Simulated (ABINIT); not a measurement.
## MnBr₂: hubbard response calculation (part 1 of 4)

MnBr₂ (P-3m1, 3 atoms in the cell), computed with Kohn-Sham DFT of a periodic cell, PBEsol, DFT+U, JTH PAW PBE v2.0, spin-polarised (ABINIT 10.8.3).

The structure derives from an entry of the Crystallography Open Database.

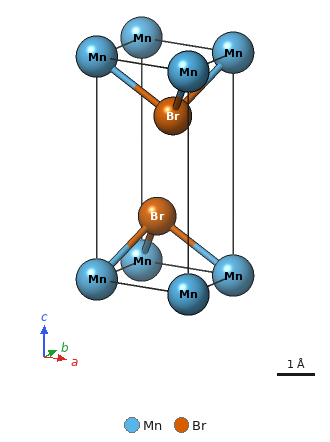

*The structure as given in the input (ball-and-stick view of the cell of the calculation, seen slightly off an axis). An atom can appear more than once, as a periodic image.*

Near neighbours in the periodic cell (some may lie outside the picture): Mn has 6 Br at 2.69 Å; Br has 3 Mn at 2.69 Å.

## Input file
```
# Datasets
ndtset 3

# Pseudopotentials
pp_dirpath "./"
pseudos "Mn.GGA_PBE-JTH.xml, Br.GGA_PBE-JTH.xml"

# Structure
acell 7.2187537961 7.2187537961 11.6974047114
rprim
     1.0000000000     0.0000000000     0.0000000000
    -0.5000000000     0.8660254038     0.0000000000
     0.0000000000     0.0000000000     1.0000000000
ntypat 2
znucl 25 35
natom 3
typat 1 2 2
xred
            0.0            0.0            0.0
            2/3            1/3            3/4
            1/3            2/3            1/4

# Plane-wave basis
ecut 22.0
pawecutdg 44.0
pawxcdev 0

# k points
kptopt 2
ngkpt 4 4 2
nshiftk 1
shiftk 0.0 0.0 0.0

# Exchange and correlation
ixc -116133

# Bands and occupations
nband 20
occopt 3
tsmear 0.00183747

# Spin
nsppol 2
spinat
     0.0000000000     0.0000000000     4.0000000000
     0.0000000000     0.0000000000     0.0000000000
     0.0000000000     0.0000000000     0.0000000000
nsym 1

# DFT+U
usepawu 1
lpawu 2 -1
upawu 2.0 0.0 eV
jpawu 0.0 0.0 eV
dmatpuopt 3

# SCF cycle
nstep 120
tolvrs 1.0e-9

# Output
prteig 0
prtebands 0
prtden 0
prtwf 0

# Linear response
irdwfk 1
macro_uj 4
pawujat 1
pawujv1 -0.1 eV
pawujv2 0.05 eV
pawujv3 0.1 eV
```

## File gs.abi
```
# Pseudopotentials
pp_dirpath "./"
pseudos "Mn.GGA_PBE-JTH.xml, Br.GGA_PBE-JTH.xml"

# Structure
acell 7.2187537961 7.2187537961 11.6974047114
rprim
     1.0000000000     0.0000000000     0.0000000000
    -0.5000000000     0.8660254038     0.0000000000
     0.0000000000     0.0000000000     1.0000000000
ntypat 2
znucl 25 35
natom 3
typat 1 2 2
xred
            0.0            0.0            0.0
            2/3            1/3            3/4
            1/3            2/3            1/4

# Plane-wave basis
ecut 22.0
pawecutdg 44.0
pawxcdev 0

# k points
kptopt 2
ngkpt 4 4 2
nshiftk 1
shiftk 0.0 0.0 0.0

# Exchange and correlation
ixc -116133

# Bands and occupations
nband 20
occopt 3
tsmear 0.00183747

# Spin
nsppol 2
spinat
     0.0000000000     0.0000000000     4.0000000000
     0.0000000000     0.0000000000     0.0000000000
     0.0000000000     0.0000000000     0.0000000000
nsym 1

# DFT+U
usepawu 1
lpawu 2 -1
upawu 2.0 0.0 eV
jpawu 0.0 0.0 eV
dmatpuopt 3

# SCF cycle
nstep 120
tolvrs 1.0e-9

# Output
prteig 0
prtebands 0
prtden 0
```

Machine: 1 thread of Arm Neoverse V2, 24 GiB of memory available, shared host.

Run as:
```bash
abinit gs.abi > log 2>&1
ln -s gso_WFK runi_DS1_WFK
ln -s gso_WFK runi_DS2_WFK
ln -s gso_WFK runi_DS3_WFK
abinit run.abi > log 2>&1
lruj runo_DS1_LRUJ.nc runo_DS2_LRUJ.nc runo_DS3_LRUJ.nc > lruj.log 2>&1
```

## What the program printed
```
.Version 10.8.3 of ABINIT
 DATASET    1 : space group P1 (#  1); Bravais aP (primitive triclinic)
================================================================================
 Values of the parameters that define the memory need for DATASET  1.
     intxc =       0    ionmov =       0      iscf =      17    lmnmax =      18
     lnmax =       6     mgfft =      50  mpssoang =       3    mqgrid =    3493
     natom =       3  nloc_mem =       2    nspden =       2   nspinor =       1
    nsppol =       2      nsym =       1    n1xccc =       1    ntypat =       2
    occopt =       3   xclevel =       2
       mpw =        2614          nfft =       51200          nkpt =          20
 PAW method is used; the additional fine FFT grid is defined by:
   mgfftf=        72    nfftf =    145800
================================================================================
================================================================================

 DATASET    2 : space group P1 (#  1); Bravais aP (primitive triclinic)
================================================================================
 Values of the parameters that define the memory need for DATASET  2.
     intxc =       0    ionmov =       0      iscf =      17    lmnmax =      18
     lnmax =       6     mgfft =      50  mpssoang =       3    mqgrid =    3493
     natom =       3  nloc_mem =       2    nspden =       2   nspinor =       1
    nsppol =       2      nsym =       1    n1xccc =       1    ntypat =       2
    occopt =       3   xclevel =       2
       mpw =        2614          nfft =       51200          nkpt =          20
 PAW method is used; the additional fine FFT grid is defined by:
   mgfftf=        72    nfftf =    145800
================================================================================
================================================================================

 DATASET    3 : space group P1 (#  1); Bravais aP (primitive triclinic)
================================================================================
 Values of the parameters that define the memory need for DATASET  3.
     intxc =       0    ionmov =       0      iscf =      17    lmnmax =      18
     lnmax =       6     mgfft =      50  mpssoang =       3    mqgrid =    3493
     natom =       3  nloc_mem =       2    nspden =       2   nspinor =       1
    nsppol =       2      nsym =       1    n1xccc =       1    ntypat =       2
    occopt =       3   xclevel =       2
       mpw =        2614          nfft =       51200          nkpt =          20
 PAW method is used; the additional fine FFT grid is defined by:
   mgfftf=        72    nfftf =    145800
================================================================================
================================================================================

--------------------------------------------------------------------------------
------------- Echo of variables that govern the present computation ------------
--------------------------------------------------------------------------------
 -outvars: echo values of preprocessed input variables --------
            acell      7.2187537961E+00  7.2187537961E+00  1.1697404711E+01 Bohr
              amu      5.49380500E+01  7.99040000E+01
         atvshift1      -0.00367   -0.00367   -0.00367   -0.00367   -0.00367
                         0.00367    0.00367    0.00367    0.00367    0.00367
                         0.00000    0.00000    0.00000    0.00000    0.00000
                         0.00000    0.00000    0.00000    0.00000    0.00000
                         0.00000    0.00000    0.00000    0.00000    0.00000
                         0.00000    0.00000    0.00000    0.00000    0.00000
         atvshift2       0.00184    0.00184    0.00184    0.00184    0.00184
                        -0.00184   -0.00184   -0.00184   -0.00184   -0.00184
                         0.00000    0.00000    0.00000    0.00000    0.00000
                         0.00000    0.00000    0.00000    0.00000    0.00000
                         0.00000    0.00000    0.00000    0.00000    0.00000
                         0.00000    0.00000    0.00000    0.00000    0.00000
         atvshift3       0.00367    0.00367    0.00367    0.00367    0.00367
                        -0.00367   -0.00367   -0.00367   -0.00367   -0.00367
                         0.00000    0.00000    0.00000    0.00000    0.00000
                         0.00000    0.00000    0.00000    0.00000    0.00000
                         0.00000    0.00000    0.00000    0.00000    0.00000
                         0.00000    0.00000    0.00000    0.00000    0.00000
           diemix      4.50000000E-01
        dmatpuopt           3
             ecut      2.20000000E+01 Hartree
           irdwfk           1
              ixc     -116133
           jdtset        1    2    3
           kptopt           2
         kptrlatt        4    0    0      0    4    0      0    0    2
          kptrlen      2.33948094E+01
            lpawu           2      -1
         macro_uj        4
            natom           3
            nband          20
        natvshift        5
           ndtset           3
            ngfft          32      32      50
          ngfftdg          45      45      72
             nkpt          20
           nspden           2
           nsppol           2
            nstep         120
             nsym           1
           ntypat           2
           occopt           3
        pawecutdg      4.40000000E+01 Hartree
           pawujv1    -3.6749322176E-03 Hartree
           pawujv2     1.8374661088E-03 Hartree
           pawujv3     3.6749322176E-03 Hartree
         pawxcdev           0
           prtden           0
        prtebands           0
           prteig           0
            prtwf           0
            rprim      1.0000000000E+00  0.0000000000E+00  0.0000000000E+00
                      -5.0000000000E-01  8.6602540380E-01  0.0000000000E+00
                       0.0000000000E+00  0.0000000000E+00  1.0000000000E+00
          spgroup           1
           spinat      0.0000000000E+00  0.0000000000E+00  4.0000000000E+00
                       0.0000000000E+00  0.0000000000E+00  0.0000000000E+00
                       0.0000000000E+00  0.0000000000E+00  0.0000000000E+00
           tolvrs      1.00000000E-09
           tsmear      1.83747000E-03 Hartree
            typat      1  2  2
            upawu      7.34986444E-02  0.00000000E+00 Hartree
          usepawu           1
           useylm           1
           xangst      0.0000000000E+00  0.0000000000E+00  0.0000000000E+00
                       1.9099999987E+00  1.1027390134E+00  4.6424999968E+00
                      -9.3633490928E-17  2.2054780269E+00  1.5474999989E+00
            xcart      0.0000000000E+00  0.0000000000E+00  0.0000000000E+00
                       3.6093768981E+00  2.0838747237E+00  8.7730535336E+00
                      -1.7694165407E-16  4.1677494475E+00  2.9243511779E+00
             xred      0.0000000000E+00  0.0000000000E+00  0.0000000000E+00
                       6.6666666667E-01  3.3333333333E-01  7.5000000000E-01
                       3.3333333333E-01  6.6666666667E-01  2.5000000000E-01
            znucl       25.00000   35.00000

================================================================================

 chkinp: Checking input parameters for consistency, jdtset=   1.

 chkinp: Checking input parameters for consistency, jdtset=   2.

 chkinp: Checking input parameters for consistency, jdtset=   3.

================================================================================
== DATASET  1 ==================================================================

--- !DatasetInfo
iteration_state: {dtset: 1, }
dimensions: {natom: 3, nkpt: 20, mband: 20, nsppol: 2, nspinor: 1, nspden: 2, mpw: 2614, }
cutoff_energies: {ecut:  22.0, pawecutdg:  44.0, }
electrons: {nelect:   2.90000000E+01, charge:   0.00000000E+00, occopt:   3.00000000E+00, tsmear:   1.83747000E-03, }
meta: {optdriver: 0, ionmov: 0, optcell: 0, iscf: 17, paral_kgb: 0, }
...

 Real(R)+Recip(G) space primitive vectors, cartesian coordinates (Bohr,Bohr^-1):
 R(1)=  7.2187538  0.0000000  0.0000000  G(1)=  0.1385281  0.0799792  0.0000000
 R(2)= -3.6093769  6.2516242  0.0000000  G(2)=  0.0000000  0.1599584  0.0000000
 R(3)=  0.0000000  0.0000000 11.6974047  G(3)=  0.0000000  0.0000000  0.0854890
 Unit cell volume ucvol=  5.2789143E+02 bohr^3
 Angles (23,13,12)=  9.00000000E+01  9.00000000E+01  1.20000000E+02 degrees

 Coarse grid specifications (used for wave-functions):

 getcut: wavevector=  0.0000  0.0000  0.0000  ngfft=  32  32  50
         ecut(hartree)=     22.000   => boxcut(ratio)=   2.02444

 Fine grid specifications (used for densities):

 getcut: wavevector=  0.0000  0.0000  0.0000  ngfft=  45  45  72
         ecut(hartree)=     44.000   => boxcut(ratio)=   2.04126

--- Pseudopotential description ------------------------------------------------
- pspini: atom type   1  psp file is ./Mn.GGA_PBE-JTH.xml
 Pseudopotential format is: paw10
 basis_size (lnmax)=  6 (lmn_size= 18), orbitals=   0   0   1   1   2   2
 Spheres core radius: rc_sph= 2.11191681
 Shapefunction is SIN type: shapef(r)=[sin(pi*r/rshp)/(pi*r/rshp)]**2
 Radius for shape functions =  1.80270168
 Compensation charge density is not taken into account in XC energy/potential

- pspini: atom type   2  psp file is ./Br.GGA_PBE-JTH.xml
 Pseudopotential format is: paw10
 basis_size (lnmax)=  4 (lmn_size=  8), orbitals=   0   0   1   1
 Spheres core radius: rc_sph= 2.20918964
 Shapefunction is BESSEL type: shapef(r,l)=aa(1,l)*jl(q(1,l)*r)+aa(2,l)*jl(q(2,l)*r)
 Radius for shape functions =  2.00422552
 Compensation charge density is not taken into account in XC energy/potential

   2.60376424E+03                                ecore*ucvol(ha*bohr**3)
--------------------------------------------------------------------------------

-inwffil : will read wavefunctions from disk file runi_DS1_WFK

 ******************************************
 DFT+U Method used: FLL
 ******************************************

================================================================================

--- !BeginCycle
iteration_state: {dtset: 1, }
solver: {iscf: 17, nstep: 120, nline: 4, wfoptalg: 10, }
tolerances: {tolvrs: 1.00E-09, }
...

     iter   Etot(hartree)      deltaE(h)  residm     nres2   difmagsph maxmagsph
 ETOT  1  -132.00959393929    -1.320E+02 1.604E-05 5.529E-04 4.395E+00 4.395E+00
 ETOT  2  -132.00959443437    -4.951E-07 9.619E-06 2.539E-04 1.430E-04 4.395E+00
 ETOT  3  -132.00959474077    -3.064E-07 9.488E-06 1.848E-05 3.121E-04 4.396E+00
 ETOT  4  -132.00959493217    -1.914E-07 5.493E-06 7.689E-06 8.515E-05 4.396E+00
 ETOT  5  -132.00959499173    -5.956E-08 6.488E-06 3.104E-06 3.454E-05 4.396E+00
 ETOT  6  -132.00959503850    -4.677E-08 3.216E-06 1.406E-06 4.043E-05 4.396E+00
 ETOT  7  -132.00959507077    -3.227E-08 4.286E-06 7.352E-07 2.984E-05 4.396E+00
 ETOT  8  -132.00959510011    -2.934E-08 1.988E-06 2.554E-07 2.332E-05 4.396E+00
 ETOT  9  -132.00959510672    -6.609E-09 2.822E-06 8.442E-08 7.068E-06 4.396E+00
 ETOT 10  -132.00959511059    -3.871E-09 1.373E-06 1.227E-08 3.112E-06 4.396E+00
 ETOT 11  -132.00959511118    -5.820E-10 1.827E-06 2.399E-09 1.621E-06 4.396E+00
 ETOT 12  -132.00959511126    -8.222E-11 8.999E-07 1.758E-10 1.377E-06 4.396E+00

 At SCF step   12       nres2   =  1.76E-10 < tolvrs=  1.00E-09 =>converged.

 Cartesian components of stress tensor (hartree/bohr^3)
  sigma(1 1)=  1.38723875E-05  sigma(3 2)=  4.41275731E-12
  sigma(2 2)=  1.38723943E-05  sigma(3 1)= -4.58905180E-12
  sigma(3 3)=  3.02391135E-05  sigma(2 1)= -2.46719044E-11

--- !ResultsGS
iteration_state: {dtset: 1, }
comment   : Summary of ground state results
lattice_vectors:
- [  7.2187538,   0.0000000,   0.0000000, ]
- [ -3.6093769,   6.2516242,   0.0000000, ]
- [  0.0000000,   0.0000000,  11.6974047, ]
lattice_lengths: [   7.21875,    7.21875,   11.69740, ]
lattice_angles: [ 90.000,  90.000, 120.000, ] # degrees, (23, 13, 12)
lattice_volume:   5.2789143E+02
convergence: {deltae: -8.222E-11, res2:  1.758E-10, residm:  8.999E-07, diffor: null, }
etotal    :  -1.32009595E+02
entropy   :   0.00000000E+00
fermie    :   5.73469088E-02
cartesian_stress_tensor: # hartree/bohr^3
- [  1.38723875E-05,  -2.46719044E-11,  -4.58905180E-12, ]
- [ -2.46719044E-11,   1.38723943E-05,   4.41275731E-12, ]
- [ -4.58905180E-12,   4.41275731E-12,   3.02391135E-05, ]
pressure_GPa:  -5.6865E-01
xred      :
- [  0.0000E+00,   0.0000E+00,   0.0000E+00, Mn]
- [  6.6667E-01,   3.3333E-01,   7.5000E-01, Br]
- [  3.3333E-01,   6.6667E-01,   2.5000E-01, Br]
cartesian_forces: # hartree/bohr
- [  1.82885190E-09,  -2.82122493E-09,  -4.02192729E-09, ]
- [ -8.42348257E-09,  -7.54815514E-10,   5.31236110E-03, ]
- [  6.59463067E-09,   3.57604045E-09,  -5.31235708E-03, ]
force_length_stats: {min:   5.24212825E-09, max:   5.31236110E-03, mean:   3.54157447E-03, }
...

 Integrated electronic and magnetization densities in atomic spheres:
 ------------------------------------------------------------------------------------------------------------
 Radius=ratsph(iatom), smearing ratsm=  0.0000. Diff(up-dn)=approximate z local magnetic moment.
    Atom    Radius    up_density   dn_density  Total(up+dn)  Diff(up-dn)
    1 Mn   2.11192     8.665959     4.269949     12.935908     4.396010
    2 Br   2.20919     2.511638     2.434301      4.945940     0.077337
    3 Br   2.20919     2.511638     2.434301      4.945940     0.077337
 ------------------------------------------------------------------------------------------------------------
  Sum:                13.689236     9.138551     22.827787     4.550685
 Total magnetization (from the atomic spheres):                4.550685
 Total magnetization (exact up - dn):                          5.000033

 ---------- DFT+U DATA ---------------------------------------------------
```

The ABINIT run behind this (3 atoms in its input) needed 4.7 min on one thread of Arm Neoverse V2. The machine was shared with other jobs, which can slow a run.
